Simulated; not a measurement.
# Single-point calculation of LaAg

System: LaAg (2 atoms in the cell).
Method: DFT, PBEsol, all-electron LAPW, scalar-relativistic; levels and slopes on a fine mesh, independent-particle optical spectra, no spin polarisation.

The structure derives from a Materials Project entry. Figures and captions count atoms from 1; the log counts them from 0 in places.

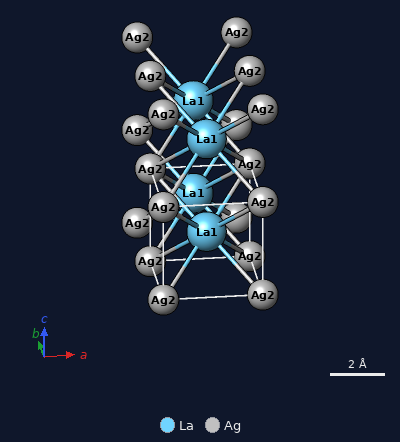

Figure 1. The structure (ball-and-stick view of the cell of the calculation, repeated 1 × 2 × 2, seen at an oblique angle; atoms are numbered from 1 in the order of the input).

Input:
```yaml
crystal:
  lattice:
    - [3.75011000667, 0.0, 0.0]
    - [0.0, 3.75011000667, 0.0]
    - [0.0, 0.0, 3.75792123753]
  atoms:
    - { symbol: La, position: [0.5, 0.5, 0.5] }
    - { symbol: Ag, position: [0.0, 0.0, 0.0] }
kpoints:
  mp_grid: { grid: [10, 10, 10] }
scf:
  occupations: { method: fermi_dirac, width: 0.1 }
hamiltonian:
  xc: pbesol
  pseudopotentials: { kind: all_electron, lapw: { basis_error: 0.001 } }
output:
  forces: true
  stress: true
  eigenvalues: true
  eigenstates:
    nscf_kmesh: { grid: [16, 16, 16] }
    de_dk: true
    e_range: [-14, 14]
  optics:
    e_range: [0, 25]
    de: 0.2
    sigma: 0.1
    bands: { spectra_wanted_up_to: 25 }
    nscf_kmesh: { grid: [16, 16, 16] }
    drude_damping: 0.03
checkpoint:
  write: ck
  write_wavefunctions: false
```

Run on 1 thread of Arm Neoverse V2, 112 GiB of memory available, shared host.

Command:
```bash
dft run input.yaml --threads 1 --pin off --max-ram 3072MiB --backend cpu --events-out ev --progress --plain --runs-dir out
```

The program's output:
```
LAPW: plane waves up to 6.655 Å⁻¹, error target 1.0e-3 eV per atom; small_component_spin mean_spin; Ag in spheres of 1.679 Å, 19 of its electrons in bands, Dirac shells []; La in spheres of 1.571 Å, 29 of its electrons in bands, Dirac shells [] (how accurate: hamiltonian.pseudopotentials.lapw.basis_error, Limitations)
Engine: dft, aarch64-unknown-linux-gnu
Pseudopotentials: kind: all_electron
Pseudopotential: La, LAPW, valence charge 29, lapw/all_electron/scalar/gaussian/La, Koelling and Harmon's equation, gaussian nucleus
Pseudopotential: Ag, LAPW, valence charge 19, lapw/all_electron/scalar/gaussian/Ag, Koelling and Harmon's equation, gaussian nucleus
Functional definition: PBEsol
  exchange = pbesol_x
  correlation = pbesol_c
Crystal: 2 atoms, lattice volume = 52.849 Å³
Basis set: ecut = 168.7315649396936 eV, 251 PW (Γ), exchange–correlation at level 2
Bands: 29, of which v1, the nominal top of the filled ones, is band 24 counted from 1 (23 counted from 0)
Symmetry: 16 space group operations
Space group: P4/mmm (ITA 123), of the structure as read, at distance tolerance 3.8e-5 Å
k-points: 126 of 1000
Non-local potential: La, projectors of the file, none
Non-local potential: Ag, projectors of the file, none
Initial density: superposition of atomic densities (chi_scale 0.1, normalization cell, long waves kept (reshape's long-wave potential 0.00 eV rms))
Initial wavefunctions: plane waves of lowest kinetic energy (no species holds an atomic orbital)
Functional: x = pbesol(κ = 0.804, μ = 0.12345679012345678), c = pbesol(β = 0.046)
iter 1 solved again at ethr=6.88e-4 eV; its pass at ethr=1.00e-1 eV (dr2=3.30e-1 eV) is discarded
SCF iter   1: F=—  HF=-375608.827840 eV  |F-HF|=—  |Δ(HF+E_count)|=         —  Δρ=1.87e-2  dr2=3.31e-1  ethr=6.88e-4  ⟨swp⟩=2.3  Hψ=24166  notcnv=0
preconditioner: auto → Kerker (q_TF=auto, 2.685 Å⁻¹)  [metal: Δε(μ)=0.014 eV  Ē_g=8.164 eV  σ=0.100 eV  W_gap=0.03  n_scr=18 (ndim 8)  ℏωp=22.8 eV  f_vac=0.000  D(μ)=2.55/eV (n_scr^D=26)]
SCF iter   2: F=—  HF=-375608.946440 eV  |F-HF|=—  |Δ(HF+E_count)|=   1.19e-1  Δρ=1.70e-2  dr2=3.82e-1  ethr=6.88e-4  ⟨swp⟩=3.0  Hψ=13144  notcnv=0
SCF iter   3: F=—  HF=-375607.927903 eV  |F-HF|=—  |Δ(HF+E_count)|=    1.02e0  Δρ=7.19e-3  dr2=5.84e-2  ethr=6.88e-4  ⟨swp⟩=3.0  Hψ=12746  notcnv=0
SCF iter   4: F=—  HF=-375607.900132 eV  |F-HF|=—  |Δ(HF+E_count)|=         —  Δρ=3.32e-3  dr2=1.00e-2  ethr=1.22e-4  ⟨swp⟩=2.1  Hψ=12093  notcnv=0
the basis was enlarged: its passes take 170.9 KiB over the memory plan, 1 of 1 planned eigensolver slots
SCF iter   5: F=—  HF=-375607.900119 eV  |F-HF|=—  |Δ(HF+E_count)|=   1.33e-5  Δρ=1.81e-3  dr2=3.85e-3  ethr=2.09e-5  ⟨swp⟩=2.0  Hψ=11598  notcnv=0
iter 6 solved again at ethr=7.04e-7 eV; its pass at ethr=8.02e-6 eV (dr2=3.38e-4 eV) is discarded
SCF iter   6: F=—  HF=-375607.899701 eV  |F-HF|=—  |Δ(HF+E_count)|=   4.18e-4  Δρ=4.82e-4  dr2=3.37e-4  ethr=7.04e-7  ⟨swp⟩=2.0  Hψ=19583  notcnv=0
SCF iter   7: F=—  HF=-375607.899579 eV  |F-HF|=—  |Δ(HF+E_count)|=   1.22e-4  Δρ=4.14e-4  dr2=2.49e-4  ethr=7.03e-7  ⟨swp⟩=2.3  Hψ=11650  notcnv=0
SCF iter   8: F=—  HF=-375607.899423 eV  |F-HF|=—  |Δ(HF+E_count)|=   1.57e-4  Δρ=1.27e-4  dr2=1.90e-5  ethr=5.19e-7  ⟨swp⟩=2.3  Hψ=11842  notcnv=0
SCF iter   9: F=—  HF=-375607.899424 eV  |F-HF|=—  |Δ(HF+E_count)|=   1.57e-6  Δρ=4.95e-5  dr2=3.10e-6  ethr=3.97e-8  ⟨swp⟩=3.0  Hψ=12141  notcnv=0
SCF iter  10: F=—  HF=-375607.899421 eV  |F-HF|=—  |Δ(HF+E_count)|=   3.29e-6  Δρ=1.75e-5  dr2=3.93e-7  ethr=6.45e-9  ⟨swp⟩=2.2  Hψ=11797  notcnv=0
SCF iter  11: F=—  HF=-375607.899420 eV  |F-HF|=—  |Δ(HF+E_count)|=   4.59e-7  Δρ=2.96e-6  dr2=9.62e-9  ethr=8.19e-10  ⟨swp⟩=3.0  Hψ=11994  notcnv=0
SCF iter  12: F=—  HF=-375607.899420 eV  |F-HF|=—  |Δ(HF+E_count)|=   1.84e-8  Δρ=6.85e-7  dr2=3.53e-10  ethr=2.00e-11  ⟨swp⟩=3.0  Hψ=12516  notcnv=0
SCF iter  13: F=—  HF=-375607.899420 eV  |F-HF|=—  |Δ(HF+E_count)|=  4.07e-10  Δρ=3.94e-7  dr2=1.06e-10  ethr=5.19e-12 (applied; sched 1.00e-12)  ⟨swp⟩=2.0  Hψ=11772  notcnv=0
SCF iter  14: F=-375607.899420 eV  HF=-375607.899420 eV  |F-HF|=5.82e-10  |Δ(HF+E_count)|=    0.00e0  Δρ=9.60e-8  dr2=7.69e-12  ethr=5.19e-12 (applied; sched 1.00e-12)  ⟨swp⟩=2.0  Hψ=11772  notcnv=0
SCF 1 converged in 14 iterations: F = -375607.899420 eV  dr2 = 7.69e-12
```

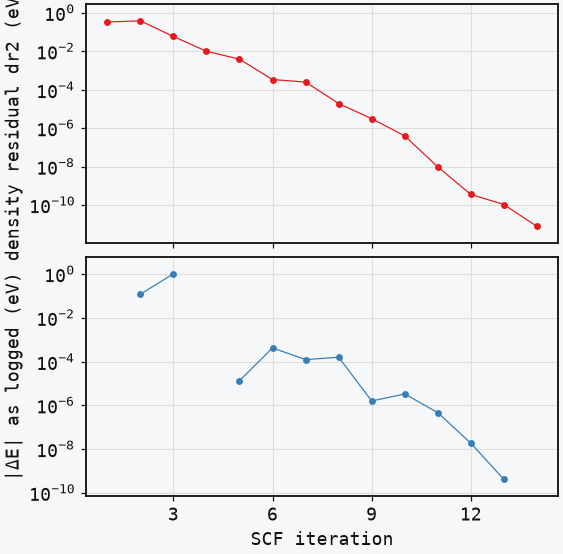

Figure 2. Convergence of the self-consistent field: density residual dr2 and size of the energy change against the SCF iteration. The residual falls almost steadily, with no more than small rises.

```
NSCF: frozen V_eff on 405 k-points
the basis was enlarged: its passes take 7.4 MiB over the memory plan, 1 of 1 planned eigensolver slots
NSCF: frozen V_eff on 405 k-points
SCF converged after 14 iterations
Free energy (F): -375607.899420 eV
Harris-Foulkes:  -375607.899420 eV  (|F-HF|=5.82e-10)
Internal energy: -375607.823127 eV  (E = F + TS)
E sigma→0 (E₀):  -375607.861273 eV
Entropy (-TS):   -0.076294 eV (-38.147 meV/atom)
Fermi energy:    16.021668 eV
--- Per-component energies (eV) ---
  E_band       = -2620.506448
  E_kinetic    = 397880.048782
  E_xc         = -9457.225224
  E_electrostatic = -764030.646684  (all electrons and nuclei)
  E_smearing   = -0.076294  (= −TS)
  E_closure    = 0.000000  (closes the sum)
  E_atoms      = -375598.802137  (free atoms, spherical and without spin; not in F)
  Σ components = -375607.899420   (vs F -375607.899420, Δ=0.00e0)
  Basis errors (estimates in eV, not in F): energy 2.7e-4 per atom: plane waves 2.4e-4 (1.3e-4 summed), levels above the bands 3.8e-9, relativity 1.1e-8, radial functions 2.4e-5, core shells 5.1e-9; eigenvalues (radial functions only) 9.9e-7; not estimated: angular momenta, meshes, grids; target (lapw.basis_error) 1.0e-3; muffin-tin radii Ag 1.679 Å, La 1.571 Å
--- Forces (eV/Å), atoms counted from 1 ---
  atom   1  La     0.00000000     0.00000000     0.00000000
  atom   2  Ag    -0.00000000     0.00000000     0.00000000
  max |Σ_I F_I| component: 1.97e-31 eV/Å
--- Stress (GPa, compression-positive) ---
        0.018690       0.000000       0.000000
        0.000000       0.018690       0.000000
        0.000000       0.000000       0.008148
  P = ⅓ Tr σ = 0.0152 GPa (0.152 kbar)
--- Band table (eV; the first three rows and the last of 126) ---
  k-point 0: bands = ["-243.3600", "-177.0455", "-177.0455", "-177.0455", "-81.1955", "-81.1954", "-81.1842", "-81.1842", "-81.1842", "-76.3105", "-39.7882", "-39.7877", "-39.7877", "-16.9487", "-0.2956", "-0.2890", "-0.2890", "10.6651", "10.6659", "10.7061", "11.3427", "11.3427", "11.3465", "16.2110", "16.2184", "17.6637", "17.6684", "17.6684", "17.6850"]
  k-point 1: bands = ["-243.3600", "-177.0455", "-177.0455", "-177.0455", "-81.1955", "-81.1954", "-81.1842", "-81.1842", "-81.1842", "-76.3105", "-39.7885", "-39.7877", "-39.7877", "-16.9423", "-0.3820", "-0.2834", "-0.2834", "10.6887", "10.7337", "10.8816", "11.3407", "11.3407", "11.3516", "16.1816", "16.2997", "17.6035", "17.6649", "17.6649", "17.6806"]
  k-point 2: bands = ["-243.3600", "-177.0455", "-177.0455", "-177.0455", "-81.1954", "-81.1954", "-81.1843", "-81.1843", "-81.1842", "-76.3104", "-39.7892", "-39.7876", "-39.7876", "-16.9253", "-0.5994", "-0.2687", "-0.2687", "10.7500", "10.9123", "11.3367", "11.3367", "11.3650", "11.3669", "16.1019", "16.4058", "17.4474", "17.6462", "17.6462", "17.6693"]
  k-point 125: bands = ["-243.3600", "-177.0455", "-177.0455", "-177.0455", "-81.1954", "-81.1953", "-81.1843", "-81.1843", "-81.1843", "-76.3102", "-39.7905", "-39.7900", "-39.7900", "-16.7526", "-0.8854", "-0.8854", "-0.8778", "11.2919", "11.2933", "11.2933", "11.7542", "11.7577", "14.2586", "14.2661", "14.2661", "16.1197", "17.7198", "17.7198", "17.7217"]
--- Fermi surface from the table of eigenstates, both spin states counted (twice the sheets' area in a run without spin) ---
  How far the three rows differ hints at the mesh's error and does not bound it.
  reading                E - E_F (eV)   area (Å⁻²)  resistivity times mean free path along x, y, z (Ω·m²), under one mean free path over the surface
  by tetrahedra                0.0177       29.444  1.0383e-15  1.0383e-15  1.0384e-15
  by the states' slopes        0.0240       30.202  1.0112e-15  1.0112e-15  1.0144e-15
  on every second point        0.0065       26.969  1.1329e-15  1.1329e-15  1.1350e-15
```

Key numbers:

- outcome: converged
- space group (tolerance 0.01 Å): Pm-3m (221)
- electrons in bands (core shells apart): 48
- free energy: −375607.8994 eV
- Fermi energy: 16.022 eV
- pressure: 0.02 GPa
- largest force (length of the vector): under 0.001 eV/Å
- wall time: 7 min
- peak memory: 0.81 GiB

Notes:

Warnings of the run: the optical spectrum is taken on partly filled bands.
